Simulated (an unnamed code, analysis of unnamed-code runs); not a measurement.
# P_B (0) in a 64-atom cell of BP (F-43m), part 2 of 2

How does the lattice of BP (F-43m) respond to P_B at charge 0, and which states lie at the filling edge? The model is a cell of 64 host atoms with 1 B taken out and 1 P put in.

unnamed code; plane-wave PAW DFT, LDA; relaxation and single points of a defect supercell.

So far: The starting structure; Geometry, LDA.

## 3. Levels and charges at this geometry

Level of this step: plane-wave PAW DFT, LDA; single point of a neutral defect supercell on the structure relaxed with LDA (unnamed code).

Defect states can disperse in a cell of this size, so the energy is taken again at a 2×2×2 shifted mesh, on the relaxed structure. This run also reports how far each state near the gap is spread.

The sampling is now a 2×2×2 shifted mesh.

q0.point/input.yaml reads:

```yaml
crystal:
  checkpoint: "../q0.relax_smeared.run"
  host: checkpoint
basis:
  ecutwfc: 420
  xc_grid: 2
hamiltonian:
  xc: lda
kpoints:
  mp_grid: { grid: [2, 2, 2], shift: [0.5, 0.5, 0.5] }
scf:
  occupations: { method: fermi_dirac, width: 0.01 }
  max_iter: 80
output:
  forces: true
  eigenvalues: true
  charged_corrections:
    epsilon: 9.3
    static_epsilon: 9.45
    defect_position: [0.5, 0.5, 0.5]
  eigenstates: { localisation: true }
  populations: true
  band_densities: [{ bands: [v1, v1] }, { bands: [c1, c1] }]
  write_density: true
  write_potential: true
  volumetric_format: npy
checkpoint:
  write: "../q0.point.run"
  compress: false
  write_wavefunctions: false
  write_every: 100000
```

Command:

```
$ dft run input.yaml --threads 4 --pin off --max-ram 7536MiB --backend cpu --events-out ev --progress --plain --runs-dir out
```

Numbers of over 12 decimals in the logs are rounded to 6 here.

What it wrote:

```text
[...]
Warning: the atoms were moved onto the symmetric positions of the space group found under crystal.symmetry.tolerance 1.0e-5 (fractional; [...]
Warning: at least one further symmetry operation maps every atom of the structure, as the run holds it, onto an atom to within 2.17e-5 (fractional), and is not used: no operation is sought that the atoms, as the run holds them, miss by more than 2.00e-5, [...]
crystal.checkpoint: the structure is that of <dir>, a `relax` run, at its step 6: its result, under lda at a charge of 0 e; 64 atoms read, 0 with a starting moment; no density is read with it (checkpoint.read); crystal.structure_sha256 for this input is
[...]
Crystal: 64 atoms, lattice volume = 724.303 Å³
Basis set: ecut = 420 eV, 14147 PW (Γ), exchange–correlation on 128×128×128 points (8 copies of the dense FFT grid, shifted against one another)
Bands: 193, of which v1, the nominal top of the filled ones, is band 129 counted from 1 (128 counted from 0)
Symmetry: 2 space group operations
[...]
k-points: 3 of 8 (time reversal used)
[...]
SCF iter   1: F=—  HF=-28625.235347 eV  |F-HF|=—  |Δ(HF+E_count)|=         —  Δρ=6.76e-3  dr2=3.98e-1  ethr=1.77e-3  ⟨swp⟩=8.0  Hψ=2937  notcnv=0  defer=77
[...]
SCF iter   7: F=-28625.110600 eV  HF=-28625.110601 eV  |F-HF|=1.42e-8  |Δ(HF+E_count)|=   7.87e-8  Δρ=1.47e-6  dr2=2.31e-8  ethr=3.88e-11  ⟨swp⟩=21.0  Hψ=5277  notcnv=0
SCF 1 converged in 7 iterations: F = -28625.110600 eV  dr2 = 2.31e-8
[...]
SCF converged after 7 iterations
Free energy (F): -28625.110600 eV
[...]
Internal energy: -28625.110600 eV  (E = F + TS)
E sigma→0 (E₀):  -28625.110600 eV
Fermi energy:    10.910197 eV
[...]
--- Forces (eV/Å), atoms counted from 1 ---
  atom   1  B      0.00014433    -0.00024533    -0.00014433
  atom   2  B     -0.00265274    -0.02367234     0.02295808
  [... 5 atoms left out ...]
  atom   8  P      0.19516221     0.19579681    -0.19516221
  [... 18 atoms left out ...]
  atom  27  B     -0.03457001     0.03467924     0.05421048
  [... 3 atoms left out ...]
  atom  31  P      0.19500507    -0.19611735     0.19393369
  [... 10 atoms left out ...]
  atom  42  B     -0.05421048     0.03467924     0.03457001
  [... 1 atom left out ...]
  atom  44  B      0.03482552    -0.05237007     0.03463704
  [... 1 atom left out ...]
  atom  46  P     -0.19393369    -0.19611735    -0.19500507
  [... 6 atoms left out ...]
  atom  53  P     -0.19644228     0.19680800     0.19644228
  [... 3 atoms left out ...]
  atom  57  P      0.00021566     0.00004433    -0.00021566
  atom  58  B      0.05326390     0.03509877    -0.03533666
  atom  59  B      0.03533666     0.03509877    -0.05326390
  [... 5 atoms left out ...]
  max |Σ_I F_I| component: 2.60e-6 eV/Å
--- Band table (eV) ---
[...]
[... further k-points left out ...]
--- Löwdin populations: 64 sites ---
  site symbol       q [e]
     0      B      3.7184
     1      B      3.7097
  [... 5 atoms left out ...]
     7      P      4.2920
  [... 18 atoms left out ...]
    26      B      3.7263
  [... 3 atoms left out ...]
    30      P      4.2920
  [... 10 atoms left out ...]
    41      B      3.7263
  [... 1 atom left out ...]
    43      B      3.7263
  [... 1 atom left out ...]
    45      P      4.2920
  [... 6 atoms left out ...]
    52      P      4.2920
  [... 3 atoms left out ...]
    56      P      4.8447
    57      B      3.7263
    58      B      3.7263
  [... 5 atoms left out ...]
  spilling = 0.009197 (of n_electrons = 258.000000)
--- Band densities, each state counted as filled ---
  window                                       electrons  max residual (eV)  cut levels
  bands: [v1, v1]                               2.000000             2.5e-9           0
  bands: [c1, c1]                               2.000000             6.2e-5           3
```

The job ended after 32 s (4 threads of Arm Neoverse V1, shared host; peak memory 2 GiB).

Under LDA at a 2×2×2 shifted mesh the largest force component on this structure is 0.20 eV/Å, so it isn't at rest in these settings.

States next to the filling edge at the first k-point, on the run's own zero (eigenstates.tsv). The participation number counts the atoms that a state is spread over, of 64; bands count from 0.

```csv
spin,band,energy (eV),occupation,participation,largest share on,share
both,123,8.435,2.00,55.1,B1,0.03
both,124,8.435,2.00,55.1,B1,0.03
both,125,8.456,2.00,53.8,B9,0.03
both,126,9.148,2.00,62.8,B9,0.02
both,127,9.148,2.00,62.9,B17,0.02
both,128,10.693,2.00,34.9,P57,0.07
both,129,11.134,0.00,52.7,P57,0.06
both,130,11.134,0.00,52.7,P57,0.06
both,131,11.491,0.00,45.1,P8,0.07
both,132,11.552,0.00,50.2,P57,0.06
both,133,11.553,0.00,50.2,P57,0.06
```

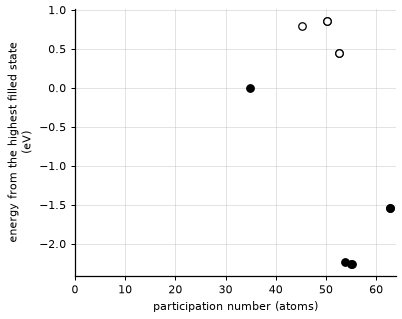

States next to the filling edge at the first k-point: energy against spread. Filled marks are occupied, open marks empty.

Under LDA at the first k-point of a 2×2×2 shifted mesh, the highest filled state is spread over 35 of 64 atoms, and the lowest empty one, 0.44 eV above it, is spread over 53 of 64 atoms.

Valence electrons by atom (Löwdin), nearest atoms first, with the excess over far atoms of the same element, which can also hold differences between inequivalent host sites (the log counts sites from 0):

```csv
atom,distance from the centre (Å),electrons,excess
P57,0.00,4.845,0.625
P46,2.20,4.292,0.072
P31,2.20,4.292,0.072
P53,2.21,4.292,0.072
P8,2.21,4.292,0.072
B59,3.21,3.726,0.009
B42,3.21,3.726,0.009
B58,3.21,3.726,0.009
```

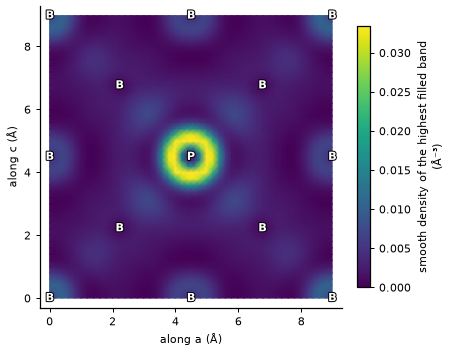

Smooth density of the highest filled band in the ac plane at fractional y = 0.500, through the centre, with atoms of B and P within 0.45 Å of it.

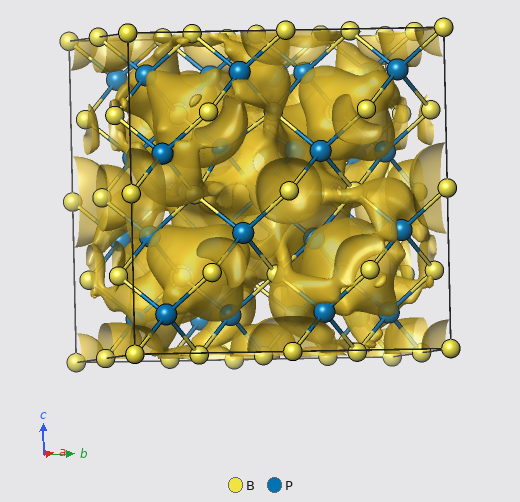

Surface of smooth density of the highest filled band = 0.0023 Å⁻³, which holds about 70 % of the integral of its size. Bonds to atoms that aren't drawn are left out.

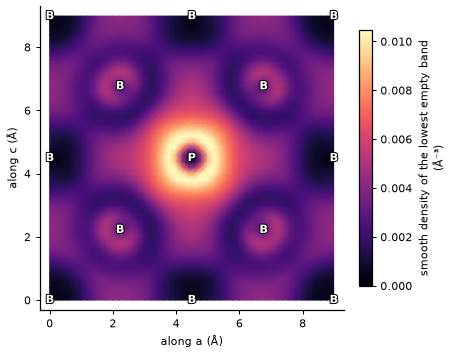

Smooth density of the lowest empty band in the ac plane at fractional y = 0.500, through the centre, with atoms of B and P within 0.45 Å of it.

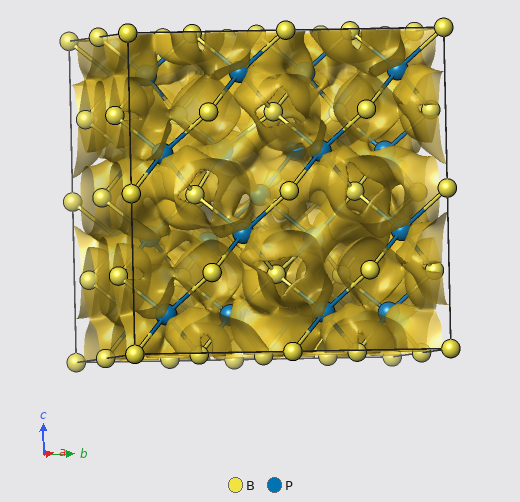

Surface of smooth density of the lowest empty band = 0.0024 Å⁻³, which holds about 70 % of the integral of its size. Bonds to atoms that aren't drawn are left out.

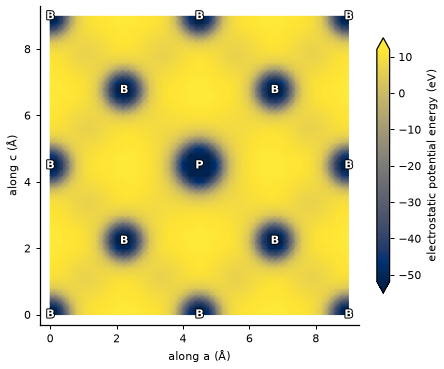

Electrostatic potential energy in the ac plane at fractional y = 0.500, through the centre, with atoms of B and P within 0.45 Å of it. With pseudopotentials it is smooth inside the atoms' cores, unlike the true potential.

From the caveats of place-levels on the LDA run of this state at a 2×2×2 shifted mesh, each cut to its opening words:

- charge 0: its alignment with the host at atomic sites is doubtful: the mean over the far sites moves by -0.0993 eV from their farther parts to their nearer, more than [...]

## 4. Summary of results

```
charge                                                                 : 0
total moment                                                           : none, the run has no spin polarisation
energy gained in the first finished relaxation of this state as set up : 4.12 eV, from the randomly displaced start
largest displacement from the ideal sites                              : 0.26 Å
neighbours of P57                                                      : P 2.20, P 2.20, P 2.20, P 2.20, B 3.21, B 3.21, B 3.21, B 3.21, B 3.21, B 3.21, B 3.21, B 3.21, B 3.21, B 3.21 Å
move of P57 off its site                                               : 0.00 Å
highest filled state at the first k-point                              : spread over 35 of 64 atoms
lowest empty state at the first k-point                                : 0.44 eV above it, spread over 53 of 64 atoms
```

**Reading.** At charge 0 the cell relaxes by 4.12 eV from its start (a figure that depends in part on that start) in its first finished relaxation; after the last one (LDA) atoms stand up to 0.26 Å from the ideal sites; at the first k-point the highest filled state is spread over 35 of 64 atoms and the lowest empty one lies 0.44 eV above it. place-levels (LDA) holds charge 0 at 0 μB (lowest) and 2 μB (0.33 eV over the lowest), and puts (+1/0) at 0.88 eV above the valence top, with a gap of 1.14 eV. The energy fell by 4.117 eV from the randomly displaced start; against the sites as typed, P53 ends farthest off, by 0.26 Å, once the mean shift is taken out. Limits: the images are only 9.0 Å apart; LDA makes the gap too small and tends to spread out bound carriers; force components of up to 0.20 eV/Å remain in a run at the final settings.

[Logs are printed without paths, hosts, clocks, repeated set-up lines and the standing remarks that a program may print on its own settings, such as how far it seeks lower states.]

[Hosts, paths, dates, database ids (printed as entryN), source tags and the programs' standing remarks are cut or masked in the printed files.]

[A defect's name tells the site on which it was built; relaxed atoms can leave that site.]

[For some hosts the program warned that the k-mesh of the response run may be too coarse for force constants and the static dielectric constant; such warnings are not shown here.]
